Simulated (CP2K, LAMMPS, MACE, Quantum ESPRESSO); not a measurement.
# How stiff is glassy 96GeO2-4K2O (mol %) (81 atoms)? Programs compared

How stiff is glassy 96GeO2-4K2O (mol %) (81 atoms) under an even change of volume, and do other programs and learned potentials give the same pressure and slope as plane waves?

The results are calculated values.

### 1. The cell

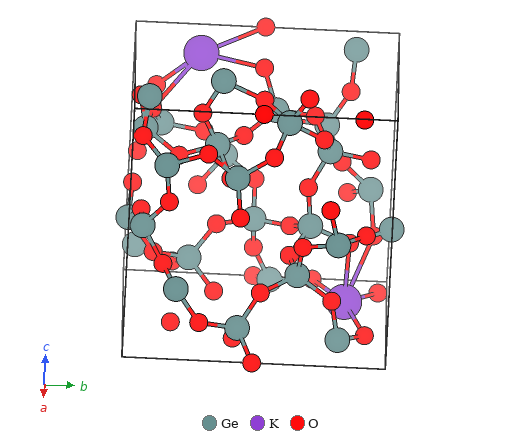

The cell (germanium teal, potassium purple, oxygen red). Bonds to atoms that aren't drawn are left out. Some periodic images of atoms are drawn too.

The cell holds 81 atoms (26 Ge, 2 K and 53 O), with edges of 10.90, 10.90 and 10.90 Å. Recipe: 81 atoms (26 Ge, 2 K, 53 O) placed at random at 3.63 g/cm³, melted at 4000 K for 10 ps at fixed volume with the Morse and Coulomb pair potential with partial charges (Pedone, Malavasi, Menziani, Cormack and Segre, J. Phys. Chem. B 110, 11780 (2006)). Quenched from 4000 K to 300 K at 20 K/ps and fixed volume, held 10 ps at zero pressure. Then the atoms were relaxed with MACE MPA-0 medium in the fixed cell. Then the atoms were relaxed with CP2K double zeta, PBE.

### 2. The reference input

Quantum ESPRESSO 7.5: Kohn-Sham DFT, PBE, SSSP efficiency 1.3.0 pseudopotentials, plane waves. Its input, pw.in, for the unchanged cell:

```
&control
  calculation = 'scf'
  pseudo_dir = './pseudo'
  outdir = './tmp'
  disk_io = 'none'
  tprnfor = .true.
  tstress = .true.
/
&system
  ibrav = 0
  nat = 81
  ntyp = 3
  ecutwfc = 60
  ecutrho = 480
  nosym = .true.
  occupations = 'smearing'
  smearing = 'fd'
  degauss = 0.003675
/
&electrons
  conv_thr = 4.0e-07
  electron_maxstep = 100
  mixing_beta = 0.4
  mixing_mode = 'plain'
  diagonalization = 'david'
/
ATOMIC_SPECIES
Ge 72.630 Ge.upf
K 39.098 K.upf
O 15.999 O.upf
CELL_PARAMETERS angstrom
10.89918 0.00000 0.00000
0.00000 10.89918 0.00000
0.00000 0.00000 10.89918
ATOMIC_POSITIONS crystal
Ge 0.17521 0.03608 0.16493
Ge 0.51507 0.32711 0.69910
Ge 0.67923 0.59509 0.85822
Ge 0.08686 0.83979 0.95682
[... 75 atom lines left out ...]
O 0.65972 0.18041 0.03052
O 0.35753 0.61786 0.33281
K_POINTS gamma
```

```console
$ OMP_NUM_THREADS=1 mpirun -np 4 pw.x -in pw.in > output.txt
```

Elapsed: 3 min, on 4 MPI ranks of AMD EPYC 9B14 (Zen 4), shared host; peak memory 4.3 GiB.

It converged with an r.m.s. force component of 0.077 eV/Å and a pressure of -3.3 GPa.

### 3. Levels of theory

Every level solves the same cells as single points. CPU time is summed over a level's finished runs, on a host shared with the other runs, so it is rough; the force column is the median over cells of the r.m.s. difference of force components from the reference.

| level | basis or training data | k-points | runs finished | CPU time | peak memory (GiB) | force difference (meV/Å) |
| --- | --- | --- | --- | --- | --- | --- |
| QE, PBE | plane waves, SSSP efficiency, 60/480 Ry | Γ | 5 of 5 | 58 min | 4.6 | reference |
| MACE MPA-0 medium | trained on PBE(+U) plane-wave data | - | 5 of 5 | - | - | 49 |

The reference's own r.m.s. force component runs from 71 to 80 meV/Å over these cells.

### 4. Pressure against volume

The cell is scaled evenly, and at each volume CP2K double zeta, PBE relaxes the atoms again before the single points. The unchanged volume is 15.984 Å³ an atom. Pressures in GPa:

| level | -6 % | -3 % | 0 | +3 % | +6 % |
| --- | --- | --- | --- | --- | --- |
| QE, PBE | -0.68 | -2.11 | -3.27 | -4.33 | -5.28 |
| MACE MPA-0 medium | -0.50 | -1.91 | -3.03 | -4.04 | -4.91 |

Energy less that of the unchanged cell at the same level, in meV an atom:

| level | -6 % | -3 % | +3 % | +6 % |
| --- | --- | --- | --- | --- |
| QE, PBE | -6.96 | -5.38 | 8.31 | 20.03 |
| MACE MPA-0 medium | -5.98 | -4.77 | 7.78 | 18.44 |

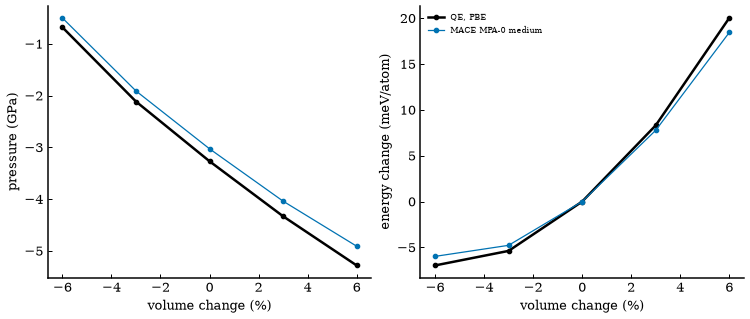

Pressure and energy against volume, by level.

### 5. Moduli

From the three volumes nearest the unchanged one: B from the slope of pressure against ln V and from the curvature of the energy, the pressure that the slope of the energy implies, and the volume change at which the printed pressure crosses zero (a dash if it doesn't within the range).

| level | B from pressures (GPa) | B from energies (GPa) | printed pressure (GPa) | pressure from energies (GPa) | zero pressure at (%) |
| --- | --- | --- | --- | --- | --- |
| QE, PBE | 36.9 | 32.7 | -3.27 | -2.29 | - |
| MACE MPA-0 medium | 35.5 | 33.5 | -3.03 | -2.10 | - |

As a check by hand on the reference: from -3 to +3 % the pressure falls by 2.22 GPa while ln V grows by 0.0600, a ratio of 36.9 GPa.

Gap between the highest filled and the lowest empty level on the runs' k-points, in eV:

| level | -6 % | -3 % | 0 | +3 % | +6 % |
| --- | --- | --- | --- | --- | --- |
| QE, PBE | 2.42 | 2.31 | 2.22 | 2.08 | 1.93 |

### 6. What came out

The plane-wave reference (PBE) gives a bulk modulus of 36.9 GPa from its pressures, at a volume where its pressure is -3.27 GPa, and the pressure stays negative over the whole range. Learned potentials: MACE MPA-0 medium 35.5 GPa (-4 %); its pressure lies +0.24 GPa from the reference's. Moduli from the energies run from 33 to 33 GPa and part from those from pressures by as much as -12 % (QE, PBE); they rest on small differences of energy, and for levels other than CP2K double zeta, PBE they hold the work of leftover forces.

The reference's gap falls as the cell grows, from 2.42 eV at -6 % to 1.93 eV at +6 %.

Caveats: The atoms follow CP2K double zeta, PBE, not each level's own minimum, so these moduli only approach relaxed ones and hang on that choice. Three points at finite strain give rough moduli, at the given volume rather than at zero pressure. Pressures at a fixed plane-wave cutoff or in a small atom-centred basis hold some basis error. The quench rate of 20 K/ps is many orders above laboratory rates, so the cell is likely richer in defects and strain than a real sample. The reference samples only Γ, in a cell whose shortest periodic width is 11 Å. The reference isn't exact: its cutoffs and mesh weren't converged further here. Spin–orbit coupling is left out. Where levels are smeared, the DFT runs use Fermi–Dirac occupations at 580 K (0.05 eV), and energies are free energies.

[Logs are printed without paths, hosts, clocks, repeated set-up lines and the standing remarks that a program may print on its own settings, such as how far it seeks lower states.]

[Hosts, paths, dates, database ids (printed as entryN), source tags and the programs' standing remarks are cut or masked in the printed files.]
